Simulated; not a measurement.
# GeNH₄ (quartet): correlated methods under varied settings at distance Ge1–H5 along a hydrogen transfer = 2.125 Å

What do other methods and options give for GeNH₄ (quartet) at this geometry, and how long do they take?

The runs use an electronic-structure code, Gaussian basis; the settings change from run to run.

10 further runs of the same task are left out: 1 for a mislabelled method, 7 that didn't finish, 2 set aside as unsound or not needed.

## 1. The geometry

The geometry derives from fragments relaxed apart (PBE0/def2-TZVP) and kept rigid, so it is no stationary point. A hydrogen atom is moved between rigid fragments. No spin-orbit coupling is included. The filled d shell of Ge may be among the frozen orbitals whatever the setting's name suggests; the logs give the count.

6 atoms, charge 0, spin multiplicity 4.

Atoms are counted from 1 here; the program's logs count them from 0.

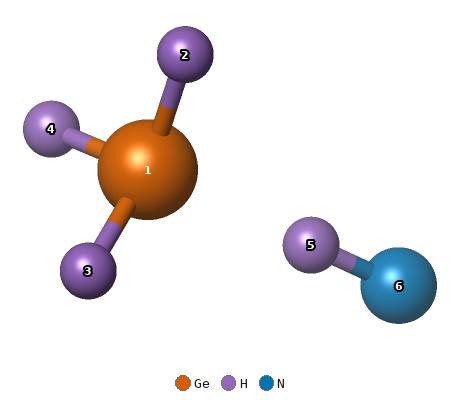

The structure; germanium orange, hydrogen purple, nitrogen blue; atoms are numbered from 1 in the order of the file.

## 2. BCCD(T) on UHF/cc-pVDZ

The input, in.yaml:

```yaml
crystal:
  periodic: [false, false, false]
  atoms:
    - {symbol: Ge, position_ang: [-0.510587, 0.000000, 0.000000]}
    - {symbol: H, position_ang: [-1.022037, 1.446599, 0.000000]}
    - {symbol: H, position_ang: [-1.022036, -0.723300, 1.252792]}
    - {symbol: H, position_ang: [-1.022037, -0.723299, -1.252792]}
    - {symbol: H, position_ang: [1.614413, 0.000000, 0.000000]}
    - {symbol: N, position_ang: [2.752413, 0.000000, 0.000000]}
basis:
  gaussian: {orbitals: cc-pVDZ}
magnetization: {spin_polarized: true, initial_magnetization: 3}
correlation: {method: bccd_t, electrons: outside_noble_gas}
```

Run with:

```sh
$ dft run in.yaml --threads 1 --pin off --events-out ev --progress --plain --max-ram 2393MiB
```

Output:

```text
Functional definition: HF
  name "HF"
  cite "Fock, Z. Phys. 61, 126 (1930) doi:10.1007/BF01340294"
  parent pbe
  exchange = exact_x
  correlation = 0
637 factors; integrals over basis functions are off by at most 9.4e-4 eV
mean field evaluation 1: about -58013.1927 eV, gradient 9.8e0 eV
mean field evaluation 2: about -58013.2132 eV, gradient 9.9e0 eV
mean field evaluation 4: about -58014.2546 eV, gradient 1.1e0 eV
mean field evaluation 8: about -58014.2768 eV, gradient 4.5e-4 eV
mean field evaluation 16: about -58014.2190 eV, gradient 1.1e0 eV
mean field -58014.27677740 eV, -2131.9853480804 hartree, gradient 3.1e-6 eV, S^2 3.787873; 0 other end points of the search recorded, 0 dependent functions left out
15 core orbitals not correlated: weight in the atoms' cores, before any rotation towards them, 0.999 or more for the frozen orbitals, at most 0.000 for the correlated occupied ones
reference -58014.27677740 eV, -2131.9853480804 hartree; 8, 5 occupied and 38, 41 virtual orbitals, 637 factors
second order -5.46863871 eV of doubles, -0.00000000 eV of singles
cycle   1  -6.38783644 eV  change   -9.2e-1 eV  update   6.8e-2
cycle   2  -6.70233304 eV  change   -3.1e-1 eV  update   2.6e-2
cycle   3  -6.72364645 eV  change   -2.1e-2 eV  update   9.4e-3
cycle   4  -6.71826558 eV  change    5.4e-3 eV  update   3.6e-3
cycle   5  -6.71815212 eV  change    1.1e-4 eV  update   1.3e-3
cycle   6  -6.71809597 eV  change    5.6e-5 eV  update   4.4e-4
cycle   7  -6.71822418 eV  change   -1.3e-4 eV  update   1.9e-4
cycle   8  -6.71833666 eV  change   -1.1e-4 eV  update   7.1e-5
cycle   9  -6.71833707 eV  change   -4.0e-7 eV  update   3.0e-5
cycle  10  -6.71832942 eV  change    7.6e-6 eV  update   1.3e-5
perturbative correction -0.12900693 eV, -0.0047409171 hartree
Total energy: -58021.12411375 eV, -2132.2369830499 hartree
```

Run time: 1.8 s. Hardware: 1 thread of Intel Xeon 6975P-C, shared host.

From the report: ⟨S²⟩ of the determinant 3.788 (pure quartet: 3.75); correlation -6.8473 eV; largest double amplitude 0.03.

## 3. CASSCF(5,4)/STO-3G

Changes to in.yaml since step 2:

```diff
@@ -10,4 +10,6 @@
 basis:
-  gaussian: {orbitals: cc-pVDZ}
-magnetization: {spin_polarized: true, initial_magnetization: 3}
-correlation: {method: bccd_t, electrons: outside_noble_gas}
+  gaussian: {orbitals: STO-3G}
+magnetization: {spin_polarized: false, initial_magnetization: 3}
+hamiltonian: {pseudopotentials: {relativity: none}}
+correlation: {active_space: {window: {electrons: 5, orbitals: 4}}}
+accuracy: high
```

The command is unchanged.

Output:

```text
Functional definition: HF
  name "HF"
  cite "Fock, Z. Phys. 61, 126 (1930) doi:10.1007/BF01340294"
  parent pbe
  exchange = exact_x
  correlation = 0
380 factors; integrals over basis functions are off by at most 3.1e-9 eV
mean field evaluation 1: about -57352.9637 eV, gradient 6.8e0 eV
mean field evaluation 2: about -57352.9901 eV, gradient 6.9e0 eV
mean field evaluation 4: about -57353.3434 eV, gradient 5.6e-1 eV
mean field evaluation 8: about -57353.3475 eV, gradient 9.4e-3 eV
mean field -57353.34750400 eV, -2107.6966452766 hartree, gradient 8.1e-9 eV, S^2 3.750000; 0 other end points of the search recorded, 0 dependent functions left out
reference -57353.34750400 eV, -2107.6966452766 hartree; 23, 20 occupied and 4, 7 virtual orbitals, 380 factors
state -57353.34750400 eV, -2107.6966452766 hartree
Total energy: -57353.34750400 eV, -2107.6966452766 hartree
```

It took 0.24 s on 1 thread of Intel Xeon 6975P-C, shared host.

From the report: 4 determinants; active occupations 2.00, 1.00, 1.00, 1.00. With so small a space the active step adds no correlation: the energy is the mean field's.

## 4. HF/cc-pVDZ

Changes to in.yaml since step 3:

```diff
@@ -10,6 +10,5 @@
 basis:
-  gaussian: {orbitals: STO-3G}
-magnetization: {spin_polarized: false, initial_magnetization: 3}
-hamiltonian: {pseudopotentials: {relativity: none}}
-correlation: {active_space: {window: {electrons: 5, orbitals: 4}}}
-accuracy: high
+  gaussian: {orbitals: cc-pVDZ}
+magnetization: {spin_polarized: true, initial_magnetization: 3}
+hamiltonian: {xc: hf}
+output: {forces: true, orbitals: {seedname: orbitals}}
```

The command is unchanged.

Output:

```text
Functional definition: HF
  name "HF"
  cite "Fock, Z. Phys. 61, 126 (1930) doi:10.1007/BF01340294"
  parent pbe
  exchange = exact_x
  correlation = 0
637 factors; integrals over basis functions are off by at most 9.4e-4 eV
mean field evaluation 1: about -58013.1927 eV, gradient 9.8e0 eV
mean field evaluation 2: about -58013.2132 eV, gradient 9.9e0 eV
mean field evaluation 4: about -58014.2546 eV, gradient 1.1e0 eV
mean field evaluation 8: about -58014.2768 eV, gradient 4.5e-4 eV
mean field -58014.27677740 eV, -2131.9853480804 hartree, gradient 7.8e-5 eV, S^2 3.787873; 0 other end points of the search recorded, 0 dependent functions left out
the calculation of the forces begins
reference -58014.27677740 eV, -2131.9853480804 hartree; 23, 20 occupied and 38, 41 virtual orbitals, 637 factors
Total energy: -58014.27677740 eV, -2131.9853480804 hartree
Atom 0 at    -0.510587     0.000000     0.000000 Å, force    -0.818850    -0.000003    -0.000000 eV/Å
Atom 1 at    -1.022037     1.446599     0.000000 Å, force     0.091293     0.084180    -0.000000 eV/Å
Atom 2 at    -1.022036    -0.723300     1.252792 Å, force     0.091294    -0.042088     0.072897 eV/Å
Atom 3 at    -1.022037    -0.723299    -1.252792 Å, force     0.091294    -0.042088    -0.072897 eV/Å
Atom 4 at     1.614413     0.000000     0.000000 Å, force     1.923250     0.000000    -0.000000 eV/Å
Atom 5 at     2.752413     0.000000     0.000000 Å, force    -1.378281    -0.000000     0.000000 eV/Å
Dipole moment:    -0.290055    -0.000000    -0.000000 e Å
```

It took 0.78 s on 1 thread of Intel Xeon 6975P-C, shared host.

From the report: ⟨S²⟩ of the determinant 3.788 (pure quartet: 3.75).

## 5. BCCD(T) on ROHF/6-31G

Changes to in.yaml since step 4:

```diff
@@ -10,5 +10,5 @@
 basis:
-  gaussian: {orbitals: cc-pVDZ}
-magnetization: {spin_polarized: true, initial_magnetization: 3}
-hamiltonian: {xc: hf}
-output: {forces: true, orbitals: {seedname: orbitals}}
+  gaussian: {orbitals: 6-31G, point_charges: [{charge: -1.00, position_ang: [6.168, -0.636, -0.218]}]}
+magnetization: {spin_polarized: false, initial_magnetization: 3}
+correlation: {method: bccd_t, electrons: outside_noble_gas}
+output: {forces: true}
```

Same command.

Output:

```text
Functional definition: HF
  name "HF"
  cite "Fock, Z. Phys. 61, 126 (1930) doi:10.1007/BF01340294"
  parent pbe
  exchange = exact_x
  correlation = 0
510 factors; integrals over basis functions are off by at most 4.3e-4 eV
mean field evaluation 1: about -58003.4905 eV, gradient 1.1e1 eV
mean field evaluation 2: about -58003.5161 eV, gradient 1.1e1 eV
mean field evaluation 4: about -58004.3271 eV, gradient 1.5e0 eV
mean field evaluation 8: about -58004.3564 eV, gradient 1.0e-1 eV
mean field evaluation 16: about -58004.3568 eV, gradient 1.5e-6 eV
mean field evaluation 32: about -58000.4143 eV, gradient 6.8e-1 eV
mean field evaluation 64: about -58000.4066 eV, gradient 4.8e-4 eV
mean field -58004.35675887 eV, -2131.6207941233 hartree, gradient 1.5e-6 eV, S^2 3.750000; 0 other end points of the search recorded, 0 dependent functions left out
15 core orbitals not correlated: weight in the atoms' cores, before any rotation towards them, 0.998 or more for the frozen orbitals, at most 0.001 for the correlated occupied ones
reference -58004.35675887 eV, -2131.6207941233 hartree; 8, 5 occupied and 23, 26 virtual orbitals, 510 factors
second order -3.12317954 eV of doubles, -0.13308526 eV of singles
cycle   1  -3.91855322 eV  change   -6.6e-1 eV  update   7.0e-2
cycle   2  -4.19315160 eV  change   -2.7e-1 eV  update   3.0e-2
cycle   3  -4.21562679 eV  change   -2.2e-2 eV  update   1.2e-2
cycle   4  -4.20810207 eV  change    7.5e-3 eV  update   6.4e-3
cycle   5  -4.20739310 eV  change    7.1e-4 eV  update   3.0e-3
cycle   6  -4.20633282 eV  change    1.1e-3 eV  update   1.0e-3
cycle   7  -4.20593269 eV  change    4.0e-4 eV  update   4.0e-4
cycle   8  -4.20606859 eV  change   -1.4e-4 eV  update   1.6e-4
cycle   9  -4.20597519 eV  change    9.3e-5 eV  update   7.4e-5
cycle  10  -4.20592930 eV  change    4.6e-5 eV  update   2.9e-5
cycle  11  -4.20591966 eV  change    9.6e-6 eV  update   1.3e-5
cycle  12  -4.20591908 eV  change    5.8e-7 eV  update   5.5e-6
cycle  13  -4.20592084 eV  change   -1.8e-6 eV  update   2.2e-6
cycle  14  -4.20591916 eV  change    1.7e-6 eV  update   8.6e-7
perturbative correction -0.05925464 eV, -0.0021775679 hartree
the calculation of the forces begins
Total energy: -58008.62193266 eV, -2131.7775363693 hartree
Atom 0 at    -0.510587     0.000000     0.000000 Å, force     0.398770    -0.022354    -0.007840 eV/Å
Atom 1 at    -1.022037     1.446599     0.000000 Å, force    -0.197571     0.515207     0.001454 eV/Å
Atom 2 at    -1.022036    -0.723300     1.252792 Å, force    -0.193408    -0.248766     0.439498 eV/Å
Atom 3 at    -1.022037    -0.723299    -1.252792 Å, force    -0.191353    -0.247419    -0.434269 eV/Å
Atom 4 at     1.614413     0.000000     0.000000 Å, force     0.055088    -0.038905    -0.013331 eV/Å
Atom 5 at     2.752413     0.000000     0.000000 Å, force     0.057353     0.070976     0.024327 eV/Å
Dipole moment:     0.044392    -0.017575    -0.006047 e Å
```

It took 2.6 s on 1 thread of Intel Xeon 6975P-C, shared host.

From the report: correlation -4.2652 eV; largest double amplitude 0.06.

[end of part 1 of 2]
